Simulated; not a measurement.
# From J_ij to an ordering temperature, by hand: FeClO

The couplings of FeClO come from one DFT run. What ordering temperature do they give in mean field, and can the program's values be reproduced by hand?

Main program and level: unnamed code; LDA with U = 2.7 eV on Fe d; plane-wave spin-polarised DFT, collinear, default PAW files, exchange couplings from one run's states.

The database entry behind the starting cell differs from later determinations by our own check (an axis about 3.3 % short against later determinations), so it need not match the best structure at ambient conditions.

In doubt: warnings of the run leave room for a lower electronic state (in some of the runs), so energies may not be the lowest and differences between runs may mislead; couplings from runs with rigid moments are approximate, which bears on exchange couplings and what follows from them.

## (1) Set-up

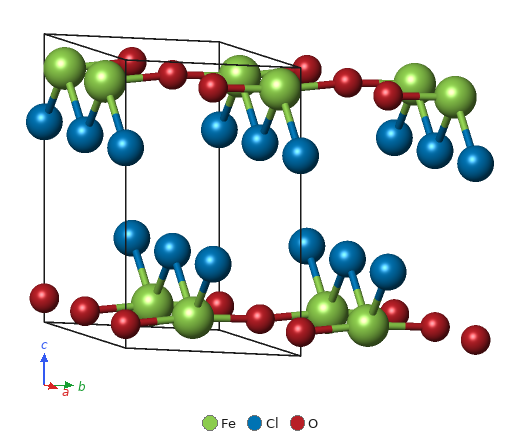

The starting structure, seen slightly off an axis (iron green, chlorine blue, oxygen red). 1×2×1 cells are drawn. Bonds to atoms that aren't drawn are left out. Some periodic images of atoms are drawn too.

## (2) Given

input.yaml

```yaml
crystal:
  lattice:
    - [6.6, 0.0, 0.0]
    - [3.3, 3.75, 0.0]
    - [0.0, 0.0, 7.65]
  atoms:
    - { symbol: Fe, position: [0.75, 0.5, 0.097], spin: 3.5 }
    - { symbol: Fe, position: [0.25, 0.5, 0.097], spin: -3.5 }
    - { symbol: Fe, position: [0.25, 0.0, 0.903], spin: 3.5 }
    - { symbol: Fe, position: [0.75, 0.0, 0.903], spin: -3.5 }
    - { symbol: Cl, position: [0.0, 0.5, 0.305] }
    - { symbol: Cl, position: [0.5, 0.5, 0.305] }
    - { symbol: Cl, position: [0.0, 0.0, 0.695] }
    - { symbol: Cl, position: [0.5, 0.0, 0.695] }
    - { symbol: O, position: [0.0, 0.5, 0.917] }
    - { symbol: O, position: [0.5, 0.5, 0.917] }
    - { symbol: O, position: [0.0, 0.0, 0.083] }
    - { symbol: O, position: [0.5, 0.0, 0.083] }
magnetization:
  spin_polarized: true
kpoints:
  mp_grid: { grid: [5, 6, 3] }
  band_path:
    path:
      - [0.0, 0.0, 0.0]
      - [0.0, 0.0, 0.5]
      - [-0.5, 0.0, 0.5]
      - [-0.5, 0.0, 0.0]
      - [0.0, 0.0, 0.0]
      - [0.0, 0.5, 0.0]
      - [0.0, 0.5, 0.5]
    npoints: 11
hamiltonian:
  xc: lda
  hubbard:
    sites: [{ species: Fe, l: d, u_eff: 2.7, starting_ns: occupation_matrices }]
    projectors: ortho-atomic
scf:
  occupations: { method: fermi_dirac, width: 0.1 }
  lower_state_search: "off"
output:
  write_bands: true
  eigenstates:
    nscf_kmesh: { grid: [4, 8, 4] }
    top_band: c116
    exchange_couplings: { magnetic: [{ species: Fe }], moments: constrained }
checkpoint:
  read: ground.run
```

On the command line:

```
$ dft run input.yaml --threads 4 --pin off --max-ram 8192MiB --backend cpu --events-out ev --progress --plain --runs-dir out
```

Numbers of over 12 decimals in the logs are rounded to 6 here.

The log of the run:

```text
[...]
k-point 0 ↑: bands = [... 54 lower, 5.0107, 5.2686, 5.4681, 5.6390, 6.8771, 7.1620, 7.1901, 7.3863, ... 16 higher]
  k-point 1 ↑: bands = [... 54 lower, 4.9929, 5.1175, 5.3889, 5.6570, 6.8535, 7.1510, 7.2183, 7.4072, ... 16 higher]
  k-point 2 ↑: bands = [... 54 lower, 5.3129, 5.4575, 5.5484, 5.6333, 6.9378, 7.1376, 7.1981, 7.3052, ... 16 higher]
  k-point 31 ↓: bands = [... 54 lower, 5.1924, 5.2691, 5.5594, 5.5855, 6.9039, 7.0377, 7.2416, 7.3063, ... 16 higher]
Occupation matrices written to <dir>
[key lines of the parts left out:]
SCF converged after 20 iterations
Magnetization: -0.0000 μB (58.0000 up, 58.0000 down)
Free energy (F): -24071.640088 eV
Fermi energy:    6.341803 eV
```

It took 26 min on 4 threads of Arm Neoverse V2, shared host; peak memory 2.7 GiB; 1.7 h of CPU time.

This run about the antiferromagnetic state, at constrained moments, gave the couplings below. The convention is E = −Σ J_ij e_i·e_j over ordered pairs of unit vectors, so every pair counts twice and J > 0 favours parallel moments. The Fe atoms that carry the moments see the same couplings, so one of them stands for all; s is +1 for neighbours whose moment is parallel in this state and −1 for opposed ones.

```csv
distance (Å),neighbours z,s,J (meV)
2.91,2,+1,-2.62
2.91,2,-1,-2.49
3.30,2,-1,-10.3
3.75,2,-1,-27.8
```

Shells beyond 3.75 Å are left out: from this cut on the running sum stays, over the next shells, within 2.5 % of the sum out to 10.1 Å, so closeness to the program's value is partly built in; the exercise shows the formula.

## (3) The molecular field

In mean field each spin sees h = 2 J₀ m along its own direction, with J₀ = Σ z s J (the 2 comes from counting each pair twice). For classical unit spins m = coth x − 1/x with x = h/k_BT, which is x/3 for small x, so order sets in at k_BT = 2 J₀/3.

| distance (Å) | z × s × J | term (meV) | running J₀ (meV) | 2 J₀/3k_B (K) |
| --- | --- | --- | --- | --- |
| 2.91 | 2 × (+1) × (-2.62) | -5.24 | -5.24 | -40.5 |
| 2.91 | 2 × (-1) × (-2.49) | 4.98 | -0.260 | -2.01 |
| 3.30 | 2 × (-1) × (-10.3) | 20.6 | 20.3 | 157 |
| 3.75 | 2 × (-1) × (-27.8) | 55.6 | 75.9 | 588 |

With k_B = 0.08617 meV/K: T = 2 × 75.94 / (3 × 0.08617) = 588 K. The program, summing all shells, gives 581 K.

## (4) Energies of other orders

The energy of a collinear order is −Σ z s J a spin, with the signs s of that order. Summed by program over every pair out to 10.1 Å, against the free energies of self-consistent runs at a smearing of 0.1 eV (meV a magnetic atom, above «antiferro q=(1/2,1/2,0) +−+−»; q in fractions of the reciprocal vectors of the smallest cell):

| typed order | from the couplings | self-consistent | largest moment (μB) |
| --- | --- | --- | --- |
| antiferro q=(1/2,0,0) +−+− | 110 | 113 | 3.46 |
| ferro ++ | 171 | 180 | 3.43 |
| antiferro +− | 139 | 184 | 3.47 |

## (5) Summary of results

```
J₀ from the table                     : 75.9 meV
mean-field temperature by hand        : 588 K
mean-field temperature of the program : 581 K
```

The table gives J₀ = 75.9 meV and a mean-field temperature of 588 K, 1.2 % from the program's value. Summed by distance, the neighbours at 3.75 Å support the order most, with 55.6 meV. The negative terms, 1 of 4, work against the order and lower J₀ by 5.24 meV together. The couplings miss the energies of the other orders by up to 25 %; leaving out the last 1 Å of pairs moves the sums by up to 0.715 meV. Couplings as large as those listed do not join the spins in all three directions, so the real order hangs on weaker ones, and an isotropic model of layers or chains alone would not order above 0 K. Fluctuations lower the estimate: 172 K by Tyablikov, against 581 K in mean field.

Caveats: Couplings at another state differ pair by pair by 30 % of their summed size (both at rigid moments); this tests the other formula, not the couplings tabled. In sibling runs with other settings (the kind of rotation and strain; 6 of 6 at rigid moments) the mean-field temperature, where this order stays the lowest by its couplings, runs from 644 to 835 K. This exercise is set only for crystals whose listed pairs give the program's mean-field value within 4 %, so that agreement is no test of the method. Temperatures are for classical spins of fixed length. The cell is a database entry; whether it is the phase that this substance takes at low temperature was not checked, so the results belong to this structure alone. Left out of this account: 5 Monte Carlo runs that failed a check (kept pairs that miss the full mean field or do not join the spins in all directions, a cold end out of equilibrium, or a doubtful anisotropy). The program's own search for lower states was off in the run that this rests on.

[Logs and program files are shortened in this print: banners, set-up blocks, solver, clock and traceback lines can be left out without a mark of their own.]

[Logs are printed without paths, hosts, clocks, repeated set-up lines and the standing remarks that a program may print on its own settings, such as how far it seeks lower states.]

[Hosts, paths, dates, database ids (printed as entryN), source tags and the programs' standing remarks are cut or masked in the printed files.]

[Where a cell is said to come from a database of computed structures, the database is the Materials Project.]
